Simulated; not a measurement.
# Tl2CdGeTe4: a trial structure relaxed, part 2 of 3

Where does Tl2CdGeTe4 go from the start given, structure reported for this formula (I-42m, No. 121)?

DFT PBE, scalar-relativistic, plane waves, PAW. Earlier steps stand in the parts before.

## (3) Relaxing cell and atoms

input.yaml reads:

```yaml
crystal:
  lattice:
    - [-4.19125, 4.19125, 3.53875]
    - [4.19125, -4.19125, 3.53875]
    - [4.19125, 4.19125, -3.53875]
  atoms:
    - { symbol: Tl, position: [0.5, 0.0, 0.5] }
    - { symbol: Tl, position: [0.0, 0.5, 0.5] }
    - { symbol: Cd, position: [0.5, 0.5, 0.0] }
    - { symbol: Ge, position: [0.0, 0.0, 0.0] }
    - { symbol: Te, position: [0.94972, 0.94972, 0.34988] }
    - { symbol: Te, position: [0.05028, 0.40016, 0.0] }
    - { symbol: Te, position: [0.59984, 0.59984, 0.65012] }
    - { symbol: Te, position: [0.40016, 0.05028, 0.0] }
basis:
  ecutwfc: 420
kpoints:
  mp_grid: { grid: [8, 8, 8] }
hamiltonian:
  xc: pbe
scf:
  occupations: { method: gaussian, width: 0.02 }
output:
  forces: true
  stress: true
  eigenvalues: true
relax:
  adjacent_minimum: "off"
  f_tol: 0.01
  max_steps: 80
  cell: { stress_tol: 0.05 }
```

Run with:

```console
$ dft run input.yaml --threads 1 --pin off --max-ram 2560MiB --backend cpu --events-out ev --progress --plain --runs-dir out
```

The log of the run:

```text
Warning: RAYON_NUM_THREADS=1 ignored (pool sized by the plan → 1); use --threads N
Engine: dft, aarch64-unknown-linux-gnu
Pseudopotentials: kind: paw
Pseudopotential: Tl, paw, valence charge 13, recommended cutoff 420 eV (normal), Tl.paw
Pseudopotential: Cd, paw, valence charge 20, recommended cutoff 420 eV (normal), Cd.paw
Pseudopotential: Ge, paw, valence charge 14, recommended cutoff 420 eV (normal), Ge.paw
Pseudopotential: Te, paw, valence charge 16, recommended cutoff 420 eV (normal), Te.paw
Functional definition: PBE
  parameter kappa = 0.804
  parameter beta = 0.06672455060314922
  exchange = pbe_x(kappa = kappa, mu = beta*pi^2/3)
  correlation = pbe_c(beta = beta)
Crystal: 8 atoms, lattice volume = 248.655 Å³
Basis set: ecut = 420 eV, 4875 PW (Γ), exchange–correlation on 96×96×96 points (8 copies of the dense FFT grid, shifted against one another)
Bands: 75, of which v1, the nominal top of the filled ones, is band 62 counted from 1 (61 counted from 0)
Symmetry: 8 space group operations
Space group: I-42m (ITA 121), of the structure as read, at distance tolerance 6.3e-5 Å
k-points: 59 of 512 (time reversal used)
Non-local potential: Tl, projectors of the file, l = 0: 2, l = 1: 2, l = 2: 2, l = 3: 1
Non-local potential: Cd, projectors of the file, l = 0: 3, l = 1: 2, l = 2: 2, l = 3: 1
Non-local potential: Ge, projectors of the file, l = 0: 2, l = 1: 2, l = 2: 3, l = 3: 1
Non-local potential: Te, projectors of the file, l = 0: 2, l = 1: 2, l = 2: 2, l = 3: 2
PAW form: soft (Blöchl's): semilocal exchange-correlation on the pseudo side does not see the compensation charge
PAW one-centre angular grid: Tl, 590 points (default); XC on 64 Gauss nodes
PAW one-centre angular grid: Cd, 590 points (default); XC on 64 Gauss nodes
PAW one-centre angular grid: Ge, 590 points (default); XC on 64 Gauss nodes
PAW one-centre angular grid: Te, 590 points (default); XC on 64 Gauss nodes
Initial density: superposition of atomic densities (neutral atoms: chi_scale 0, normalization atom), corrected by the library's trained network
Initial wavefunctions: pseudopotential atomic-orbital guess
Functional: x = pbe(κ = 0.804, μ = 0.2195149727645171), c = pbe(β = 0.06672455060314922)
SCF iter   1: F=—  HF=-63359.611685 eV  |F-HF|=—  |Δ(HF+E_count)|=         —  Δρ=1.07e-3  dr2=4.27e-3  ethr=1.77e-3  ⟨swp⟩=6.1  Hψ=16348  notcnv=0  defer=49
preconditioner: auto → Resta (q_TF=auto, 2.430 Å⁻¹)  ε∞=4.1  [insulator: Δε(μ)=0.129 eV  Ē_g=10.794 eV  σ=0.020 eV  W_gap=1.00  n_scr=70 (ndim 8)  ℏωp=19.1 eV  f_vac=0.000  D(μ)=0.00/eV (n_scr^D=0)  ε∞_Penn≈4.1]
SCF iter   2: F=—  HF=-63359.612477 eV  |F-HF|=—  |Δ(HF+E_count)|=   7.91e-4  Δρ=6.49e-4  dr2=1.56e-3  ethr=3.44e-6  ⟨swp⟩=3.3  Hψ=9544  notcnv=0  defer=380
SCF iter   3: F=—  HF=-63359.612890 eV  |F-HF|=—  |Δ(HF+E_count)|=   4.13e-4  Δρ=2.17e-4  dr2=1.64e-4  ethr=1.25e-6  ⟨swp⟩=2.0  Hψ=6154  notcnv=0  defer=380
SCF iter   4: F=—  HF=-63359.612863 eV  |F-HF|=—  |Δ(HF+E_count)|=   2.71e-5  Δρ=7.35e-5  dr2=2.11e-5  ethr=1.33e-7  ⟨swp⟩=2.0  Hψ=7600  notcnv=0  defer=380
SCF iter   5: F=—  HF=-63359.612760 eV  |F-HF|=—  |Δ(HF+E_count)|=   1.02e-4  Δρ=3.40e-5  dr2=3.60e-6  ethr=1.70e-8  ⟨swp⟩=2.0  Hψ=6279  notcnv=0  defer=380
SCF iter   6: F=—  HF=-63359.612761 eV  |F-HF|=—  |Δ(HF+E_count)|=   2.76e-7  Δρ=1.26e-5  dr2=4.19e-7  ethr=2.91e-9  ⟨swp⟩=2.0  Hψ=6279  notcnv=0  defer=380
SCF iter   7: F=-63359.612761 eV  HF=-63359.612761 eV  |F-HF|=3.90e-8  |Δ(HF+E_count)|=   1.69e-7  Δρ=5.14e-6  dr2=5.25e-8  ethr=8.06e-11  ⟨swp⟩=10.9  Hψ=21479  notcnv=0
SCF 1 converged in 7 iterations: F = -63359.612761 eV  dr2 = 5.25e-8
relax step   1: F+E_penalty+E_count = -63359.61276093 eV  Δ(F+E_penalty+E_count) = +0.000e0 eV  max|allowed force component| = 1.702e-1 eV/Å  Δτ_max = 0.0000 Å  P = +2.331 GPa  Ω = 248.655 Å³  (7 SCF iters, dr2 threshold 1.00e-7 eV, accepted)
Crystal: 8 atoms, lattice volume = 265.468 Å³
Basis set: ecut = 420 eV, 5153 PW (Γ), exchange–correlation on 96×96×96 points (8 copies of the dense FFT grid, shifted against one another)
Initial density: handed on by an earlier stage of this run
Initial wavefunctions: those handed on with the density
iter 1 solved again at ethr=9.63e-6 eV; its pass at ethr=3.10e-3 eV (dr2=1.19e-2 eV) is discarded
SCF iter   1: F=—  HF=-63359.718601 eV  |F-HF|=—  |Δ(HF+E_count)|=         —  Δρ=1.47e-3  dr2=1.28e-2  ethr=9.63e-6  ⟨swp⟩=3.2  Hψ=21544  notcnv=0
preconditioner: auto → Resta (q_TF=auto, 2.403 Å⁻¹)  ε∞=4.1  [insulator: Δε(μ)=0.240 eV  Ē_g=10.578 eV  σ=0.020 eV  W_gap=1.00  n_scr=70 (ndim 8)  ℏωp=18.5 eV  f_vac=0.001  D(μ)=0.00/eV (n_scr^D=0)  ε∞_Penn≈4.1]
SCF iter   2: F=—  HF=-63359.715878 eV  |F-HF|=—  |Δ(HF+E_count)|=   2.72e-3  Δρ=8.06e-4  dr2=3.96e-3  ethr=9.63e-6  ⟨swp⟩=2.2  Hψ=5067  notcnv=0
SCF iter   3: F=—  HF=-63359.715006 eV  |F-HF|=—  |Δ(HF+E_count)|=   8.72e-4  Δρ=1.65e-4  dr2=1.48e-4  ethr=3.19e-6  ⟨swp⟩=2.3  Hψ=5953  notcnv=0
SCF iter   4: F=—  HF=-63359.714938 eV  |F-HF|=—  |Δ(HF+E_count)|=   6.81e-5  Δρ=7.06e-5  dr2=2.19e-5  ethr=1.20e-7  ⟨swp⟩=2.0  Hψ=6661  notcnv=0
SCF iter   5: F=—  HF=-63359.714938 eV  |F-HF|=—  |Δ(HF+E_count)|=   1.10e-7  Δρ=2.87e-5  dr2=2.56e-6  ethr=1.76e-8  ⟨swp⟩=2.0  Hψ=6667  notcnv=0
SCF iter   6: F=-63359.714938 eV  HF=-63359.714938 eV  |F-HF|=2.64e-7  |Δ(HF+E_count)|=   1.80e-7  Δρ=8.72e-6  dr2=2.21e-7  ethr=6.45e-10  ⟨swp⟩=7.4  Hψ=19021  notcnv=0
SCF 2 converged in 6 iterations: F = -63359.714938 eV  dr2 = 2.21e-7
relax step   2: F+E_penalty+E_count = -63359.71493781 eV  Δ(F+E_penalty+E_count) = -1.022e-1 eV  max|allowed force component| = 1.019e-1 eV/Å  Δτ_max = 0.0078 Å  P = -0.151 GPa  Ω = 265.468 Å³  energy of the carried Pulay correction = -3.373e-3 eV  (6 SCF iters, dr2 threshold 8.00e-7 eV, accepted)
Crystal: 8 atoms, lattice volume = 267.695 Å³
Basis set: ecut = 420 eV, 5257 PW (Γ), exchange–correlation on 96×96×96 points (8 copies of the dense FFT grid, shifted against one another)
iter 1 solved again at ethr=2.68e-6 eV; its pass at ethr=3.10e-3 eV (dr2=3.33e-3 eV) is discarded
SCF iter   1: F=—  HF=-63359.724174 eV  |F-HF|=—  |Δ(HF+E_count)|=         —  Δρ=1.02e-3  dr2=3.42e-3  ethr=2.68e-6  ⟨swp⟩=2.8  Hψ=20341  notcnv=0
preconditioner: auto → Resta (q_TF=auto, 2.400 Å⁻¹)  ε∞=4.0  [insulator: Δε(μ)=0.365 eV  Ē_g=10.603 eV  σ=0.020 eV  W_gap=1.00  n_scr=70 (ndim 8)  ℏωp=18.4 eV  f_vac=0.001  D(μ)=0.00/eV (n_scr^D=0)  ε∞_Penn≈4.0]
SCF iter   2: F=—  HF=-63359.723383 eV  |F-HF|=—  |Δ(HF+E_count)|=   7.91e-4  Δρ=5.10e-4  dr2=8.60e-4  ethr=2.68e-6  ⟨swp⟩=2.8  Hψ=7571  notcnv=0
SCF iter   3: F=—  HF=-63359.723177 eV  |F-HF|=—  |Δ(HF+E_count)|=   2.06e-4  Δρ=9.18e-5  dr2=2.73e-5  ethr=6.94e-7  ⟨swp⟩=2.0  Hψ=5098  notcnv=0
SCF iter   4: F=—  HF=-63359.723062 eV  |F-HF|=—  |Δ(HF+E_count)|=   1.15e-4  Δρ=2.97e-5  dr2=2.71e-6  ethr=2.21e-8  ⟨swp⟩=2.0  Hψ=8024  notcnv=0
SCF iter   5: F=-63359.723063 eV  HF=-63359.723063 eV  |F-HF|=1.47e-7  |Δ(HF+E_count)|=   5.50e-7  Δρ=1.17e-5  dr2=4.33e-7  ethr=5.24e-10  ⟨swp⟩=7.3  Hψ=19747  notcnv=0
SCF 3 converged in 5 iterations: F = -63359.723063 eV  dr2 = 4.33e-7
relax step   3: F+E_penalty+E_count = -63359.72306257 eV  Δ(F+E_penalty+E_count) = -8.125e-3 eV  max|allowed force component| = 2.630e-2 eV/Å  Δτ_max = 0.0288 Å  P = +0.006 GPa  Ω = 267.695 Å³  energy of the carried Pulay correction = -3.804e-3 eV  (5 SCF iters, dr2 threshold 6.50e-7 eV, accepted)
Crystal: 8 atoms, lattice volume = 268.067 Å³
Basis set: ecut = 420 eV, 5249 PW (Γ), exchange–correlation on 96×96×96 points (8 copies of the dense FFT grid, shifted against one another)
iter 1 solved again at ethr=1.88e-7 eV; its pass at ethr=3.10e-3 eV (dr2=2.34e-4 eV) is discarded
SCF iter   1: F=—  HF=-63359.724129 eV  |F-HF|=—  |Δ(HF+E_count)|=         —  Δρ=2.10e-4  dr2=1.47e-4  ethr=1.88e-7  ⟨swp⟩=3.0  Hψ=20989  notcnv=0
preconditioner: auto → Resta (q_TF=auto, 2.399 Å⁻¹)  ε∞=4.0  [insulator: Δε(μ)=0.407 eV  Ē_g=10.610 eV  σ=0.020 eV  W_gap=1.00  n_scr=70 (ndim 8)  ℏωp=18.4 eV  f_vac=0.001  D(μ)=0.00/eV (n_scr^D=0)  ε∞_Penn≈4.0]
SCF iter   2: F=—  HF=-63359.724116 eV  |F-HF|=—  |Δ(HF+E_count)|=   1.26e-5  Δρ=1.18e-4  dr2=4.24e-5  ethr=1.18e-7  ⟨swp⟩=1.0  Hψ=4427  notcnv=0
SCF iter   3: F=—  HF=-63359.723991 eV  |F-HF|=—  |Δ(HF+E_count)|=   1.25e-4  Δρ=2.44e-5  dr2=1.76e-6  ethr=3.42e-8  ⟨swp⟩=2.0  Hψ=6667  notcnv=0
SCF iter   4: F=—  HF=-63359.723990 eV  |F-HF|=—  |Δ(HF+E_count)|=   1.67e-7  Δρ=9.85e-6  dr2=3.77e-7  ethr=1.42e-9  ⟨swp⟩=2.0  Hψ=6632  notcnv=0
SCF iter   5: F=—  HF=-63359.723990 eV  |F-HF|=—  |Δ(HF+E_count)|=   6.46e-8  Δρ=3.60e-6  dr2=4.85e-8  ethr=3.04e-10  ⟨swp⟩=2.1  Hψ=6626  notcnv=0
SCF iter   6: F=-63359.723990 eV  HF=-63359.723990 eV  |F-HF|=3.54e-9  |Δ(HF+E_count)|=   3.58e-8  Δρ=1.02e-6  dr2=3.07e-9  ethr=3.53e-11  ⟨swp⟩=4.2  Hψ=13806  notcnv=0
SCF 4 converged in 6 iterations: F = -63359.723990 eV  dr2 = 3.07e-9
relax step   4: F+E_penalty+E_count = -63359.72399045 eV  Δ(F+E_penalty+E_count) = -9.279e-4 eV  max|allowed force component| = 3.713e-3 eV/Å  Δτ_max = 0.0054 Å  P = +0.017 GPa  Ω = 268.067 Å³  energy of the carried Pulay correction = -3.875e-3 eV  (6 SCF iters, dr2 threshold 4.38e-8 eV, accepted)
Initial wavefunctions: pseudopotential atomic-orbital guess (no wavefunctions were taken with the density)
iter 1 solved again at ethr=1.51e-7 eV; its pass at ethr=3.10e-3 eV (dr2=1.87e-4 eV) is discarded
SCF iter   1: F=—  HF=-63359.710201 eV  |F-HF|=—  |Δ(HF+E_count)|=         —  Δρ=6.15e-4  dr2=2.93e-5  ethr=1.51e-7  ⟨swp⟩=4.0  Hψ=29539  notcnv=0
preconditioner: auto → Resta (q_TF=auto, 2.399 Å⁻¹)  ε∞=4.0  [insulator: Δε(μ)=0.410 eV  Ē_g=10.612 eV  σ=0.020 eV  W_gap=1.00  n_scr=70 (ndim 8)  ℏωp=18.4 eV  f_vac=0.001  D(μ)=0.00/eV (n_scr^D=0)  ε∞_Penn≈4.0]
SCF iter   2: F=—  HF=-63359.723083 eV  |F-HF|=—  |Δ(HF+E_count)|=   1.29e-2  Δρ=3.10e-4  dr2=6.39e-6  ethr=2.36e-8  ⟨swp⟩=2.0  Hψ=6372  notcnv=0
SCF iter   3: F=—  HF=-63359.727513 eV  |F-HF|=—  |Δ(HF+E_count)|=   4.43e-3  Δρ=3.57e-5  dr2=1.94e-7  ethr=5.16e-9  ⟨swp⟩=2.0  Hψ=6372  notcnv=0
SCF iter   4: F=—  HF=-63359.727568 eV  |F-HF|=—  |Δ(HF+E_count)|=   5.47e-5  Δρ=4.20e-6  dr2=2.78e-8  ethr=1.56e-10  ⟨swp⟩=2.0  Hψ=8024  notcnv=0
SCF iter   5: F=—  HF=-63359.727568 eV  |F-HF|=—  |Δ(HF+E_count)|=   4.02e-7  Δρ=1.09e-6  dr2=5.79e-9  ethr=2.24e-11  ⟨swp⟩=2.0  Hψ=8024  notcnv=0
SCF iter   6: F=—  HF=-63359.727568 eV  |F-HF|=—  |Δ(HF+E_count)|=  1.82e-10  Δρ=5.66e-7  dr2=1.26e-9  ethr=4.67e-12  ⟨swp⟩=2.0  Hψ=6667  notcnv=0
SCF iter   7: F=-63359.727568 eV  HF=-63359.727568 eV  |F-HF|=1.46e-11  |Δ(HF+E_count)|=   4.06e-9  Δρ=1.93e-7  dr2=7.02e-11  ethr=1.00e-12  ⟨swp⟩=3.7  Hψ=17107  notcnv=0
SCF 5 converged in 7 iterations: F = -63359.727568 eV  dr2 = 7.02e-11
relax step   5: F+E_penalty+E_count = -63359.72756835 eV  Δ(F+E_penalty+E_count) = -3.578e-3 eV  max|allowed force component| = 3.627e-3 eV/Å  Δτ_max = 0.0000 Å  P = +0.011 GPa  Ω = 268.067 Å³  stress off target by 2.71e-2 GPa  SCF on the basis re-selected at this cell (its energy is not comparable with the rows above)  (7 SCF iters)
basis re-selected at this cell: Δ(F+E_penalty+E_count) = -3.578e-3 eV, ΔP = -0.006 GPa vs the last step (what re-selecting the basis moved, of the pressure what is left beyond the Pulay correction that the steps carried, after the strain that the cell walked since its last selection, with what the two solves' SCF thresholds leave and, on support functions, any second-order correction that the steps lacked; it is no measure of the basis error at this ecutwfc). This SCF's stress stands 2.71e-2 GPa from its target on what of the cell is left free (relax.cell.stress_tol is 5.00e-2 GPa) and its largest allowed force component is 3.63e-3 eV/Å (relax.f_tol is 1.00e-2 eV/Å): within both
SCF converged after 7 iterations
Free energy (F): -63359.727568 eV
Harris-Foulkes:  -63359.727568 eV  (|F-HF|=1.46e-11)
Internal energy: -63359.727568 eV  (E = F + TS)
E sigma→0 (E₀):  -63359.727568 eV
Fermi energy:    7.713677 eV
--- Per-component energies (eV) ---
  E_band       = -1808.640922
  E_kinetic    = 1998.207061
  E_local      = -14250.988730  (includes V_loc(G=0)·N_el)
  E_nonlocal   = -153.936435
  E_hartree    = 7247.793804
  E_xc         = -1209.189017
  E_vxc        = -983.967709  (∫ρ·V_xc dr)
  E_paw        = -45077.730858  (= ΣΔE_a)
  E_vpaw       = -2913.542474  (= ΣTr[D̂ρ^β])
  E_aug_tail   = -0.000349  (compensation charges beyond the density's cutoff)
  E_ewald      = -11913.883044
  E_smearing   = -0.000000  (= −TS)
  E_closure    = 0.000000  (closes the sum)
  Σ components = -63359.727568   (vs F -63359.727568, Δ=0.00e0)
--- Forces (eV/Å), atoms counted from 1 ---
  atom   1  Tl    -0.00000000     0.00000000    -0.00000000
  atom   2  Tl     0.00000000     0.00000000    -0.00000000
  atom   3  Cd     0.00000000     0.00000000    -0.00000000
  atom   4  Ge     0.00000000     0.00000000     0.00000000
  atom   5  Te     0.00362704     0.00362704    -0.00313674
  atom   6  Te     0.00362704    -0.00362704     0.00313674
  atom   7  Te    -0.00362704    -0.00362704    -0.00313674
  atom   8  Te    -0.00362704     0.00362704     0.00313674
  max |Σ_I F_I| component: 2.99e-17 eV/Å
--- Stress (GPa, compression-positive) ---
        0.027083      -0.000000       0.000000
       -0.000000       0.027083      -0.000000
        0.000000      -0.000000      -0.020377
  P = ⅓ Tr σ = 0.0113 GPa (0.113 kbar)
--- Band table (eV; the first three rows and the last of 59) ---
  k-point 0: bands = ["-94.6633", "-55.7274", "-55.7260", "-55.7260", "-28.7331", "-28.7331", "-28.7331", "-28.7320", "-28.7030", "-28.7027", "-28.7015", "-28.7015", "-28.6622", "-28.6616", "-28.6616", "-28.6612", "-28.5579", "-28.5577", "-28.5576", "-28.5576", "-28.5575", "-28.5574", "-28.5568", "-28.5568", "-17.3705", "-17.3705", "-17.3632", "-17.3567", "-17.3476", "-4.3961", "-3.5380", "-3.4951", "-3.4951", "-3.4798", "-3.3136", "-3.2941", "-3.2907", "-3.2616", "-3.2616", "-3.1910", "-2.7711", "-2.6382", "-2.6382", "-0.6867", "-0.5473", "-0.4999", "-0.4979", "-0.4979", "0.0735", "2.3052", "3.1958", "3.6659", "3.9350", "3.9350", "4.4373", "4.8693", "4.8693", "5.1304", "6.6082", "6.6082", "6.9300", "6.9641", "9.3844", "10.3215", "10.5328", "10.6124", "10.6124", "11.6132", "11.6132", "11.7003", "12.5792", "12.5792", "13.0270", "13.0270", "13.8659"]
  k-point 1: bands = ["-94.6633", "-55.7274", "-55.7260", "-55.7260", "-28.7334", "-28.7331", "-28.7329", "-28.7320", "-28.7030", "-28.7027", "-28.7016", "-28.7015", "-28.6622", "-28.6616", "-28.6616", "-28.6612", "-28.5579", "-28.5577", "-28.5576", "-28.5576", "-28.5575", "-28.5574", "-28.5568", "-28.5568", "-17.3705", "-17.3705", "-17.3632", "-17.3567", "-17.3476", "-4.3688", "-3.5383", "-3.5018", "-3.4857", "-3.4700", "-3.3168", "-3.2950", "-3.2907", "-3.2618", "-3.2615", "-3.1918", "-2.7906", "-2.6726", "-2.6469", "-0.6826", "-0.5479", "-0.5130", "-0.5037", "-0.4979", "0.1065", "2.1982", "3.0966", "3.7109", "4.0092", "4.0206", "4.3192", "4.9244", "5.1324", "5.2828", "6.3378", "6.7400", "6.9315", "7.1005", "9.2062", "9.8903", "10.2873", "10.7456", "10.8327", "11.4171", "11.5002", "11.8213", "12.4232", "12.5376", "13.0063", "13.0092", "13.9972"]
  k-point 2: bands = ["-94.6633", "-55.7274", "-55.7260", "-55.7260", "-28.7336", "-28.7331", "-28.7326", "-28.7321", "-28.7029", "-28.7027", "-28.7017", "-28.7015", "-28.6621", "-28.6617", "-28.6616", "-28.6612", "-28.5579", "-28.5577", "-28.5576", "-28.5576", "-28.5574", "-28.5574", "-28.5569", "-28.5568", "-17.3705", "-17.3705", "-17.3632", "-17.3567", "-17.3476", "-4.2959", "-3.5395", "-3.5087", "-3.4604", "-3.4568", "-3.3269", "-3.2971", "-3.2913", "-3.2626", "-3.2613", "-3.1937", "-2.8614", "-2.7362", "-2.6685", "-0.6688", "-0.5492", "-0.5446", "-0.5143", "-0.4981", "0.1865", "1.9643", "2.9252", "3.8481", "3.9195", "4.1655", "4.4559", "5.1398", "5.5279", "5.7008", "6.0594", "6.7772", "6.9353", "7.2111", "8.9290", "9.4210", "9.7505", "10.7243", "10.8941", "11.1851", "11.1852", "11.8029", "12.3303", "12.4753", "12.9987", "13.0018", "13.7866"]
  k-point 58: bands = ["-94.6633", "-55.7274", "-55.7260", "-55.7260", "-28.7340", "-28.7330", "-28.7322", "-28.7322", "-28.7026", "-28.7025", "-28.7018", "-28.7018", "-28.6618", "-28.6618", "-28.6617", "-28.6612", "-28.5578", "-28.5578", "-28.5576", "-28.5573", "-28.5572", "-28.5572", "-28.5572", "-28.5571", "-17.3705", "-17.3705", "-17.3632", "-17.3567", "-17.3476", "-4.0189", "-3.5392", "-3.4261", "-3.4261", "-3.3169", "-3.3128", "-3.2914", "-3.2679", "-3.2679", "-3.2534", "-3.1797", "-3.0617", "-3.0617", "-2.9261", "-0.5878", "-0.5878", "-0.5837", "-0.5643", "-0.5538", "0.3909", "1.0926", "2.4199", "4.3556", "4.5986", "5.0098", "5.0098", "5.7467", "5.7467", "5.7677", "6.9030", "6.9030", "7.1654", "7.5101", "8.1976", "8.3260", "10.0421", "10.0421", "10.5588", "10.5588", "10.8892", "11.0382", "11.0382", "11.1087", "12.1366", "13.2224", "13.2224"]
--- Relaxed structure (4 steps of the walk, 4 accepted, 1 SCFs on fresh bases) ---
  F+E_penalty+E_count = -63359.72756835 eV   max|allowed force component| = 3.627e-3 eV/Å   (the final SCF, on the basis selected at the relaxed cell)
  cell:  # Å, volume = 268.0671 Å³
    - [-4.314766042046634, 4.314766042046634, 3.5997224201924]
    - [4.314766042046634, -4.314766042046634, 3.5997224201924]
    - [4.314766042046634, 4.314766042046634, -3.5997224201924]
  atoms:
    - { symbol: Tl, position: [0.5000000000000001, -2.5443907468760407e-20, 0.5000000000000001] }
    - { symbol: Tl, position: [-4.425970930866464e-21, 0.5000000000000001, 0.5000000000000001] }
    - { symbol: Cd, position: [0.5, 0.5, -1.455087914161985e-20] }
    - { symbol: Ge, position: [-4.425970930866421e-21, -2.5443907468759375e-20, -1.455087914161796e-20] }
    - { symbol: Te, position: [0.9479689374580349, 0.9479689374580349, 0.3440658885541333] }
    - { symbol: Te, position: [0.05203106254196499, 0.39609695109609827, 0.0] }
    - { symbol: Te, position: [0.6039030489039019, 0.6039030489039019, 0.6559341114458671] }
    - { symbol: Te, position: [0.39609695109609827, 0.05203106254196499, 0.0] }
```

It took 10 min on 1 thread of Arm Neoverse V1, shared host; peak memory 1.1 GiB.

Relaxation path:

```csv
step,energy from step 1 (eV/cell),largest force component (eV/Å),pressure (GPa),volume (Å³)
1,0.0000,0.1702,2.33,248.65
2,-0.1022,0.1019,-0.15,265.47
3,-0.1103,0.0263,0.01,267.70
4,-0.1112,0.0037,0.02,268.07
5,-0.1148,0.0036,0.01,268.07
```

Step 1 is the start. Step 5 repeats the geometry before it on a plane-wave basis chosen anew for that cell, so its energy need not be comparable with the rows above.

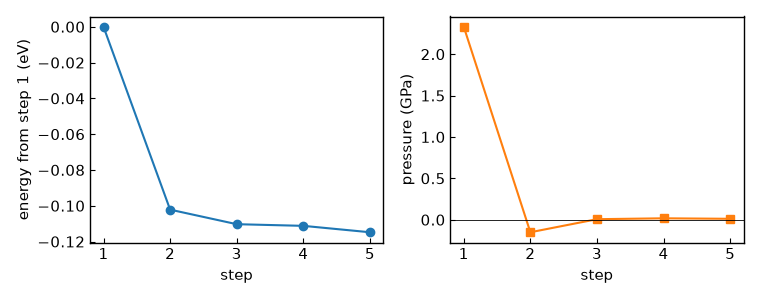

Energy and pressure along the relaxation.

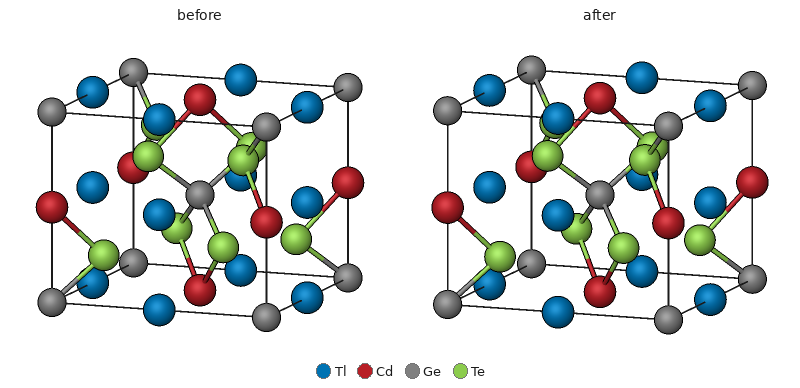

The structure before (left) and after (right) the relaxation, drawn at the same scale.

Lengths and angles in the start's conventional setting:

|  | before | after | change |
| --- | --- | --- | --- |
| a (Å) | 8.383 | 8.630 | +2.9 % |
| b (Å) | 8.383 | 8.630 | +2.9 % |
| c (Å) | 7.077 | 7.199 | +1.7 % |
| volume (Å³/atom) | 31.08 | 33.51 | +7.8 % |
| shortest distance (Å) | 2.616 | 2.648 | +1.2 % |
| space group (0.01 Å) | I-42m | I-42m | same |

Forces and stress were held to the start's 8 operations: a distortion of lower symmetry was not tested.

(Part 2 of 3 ends here.)
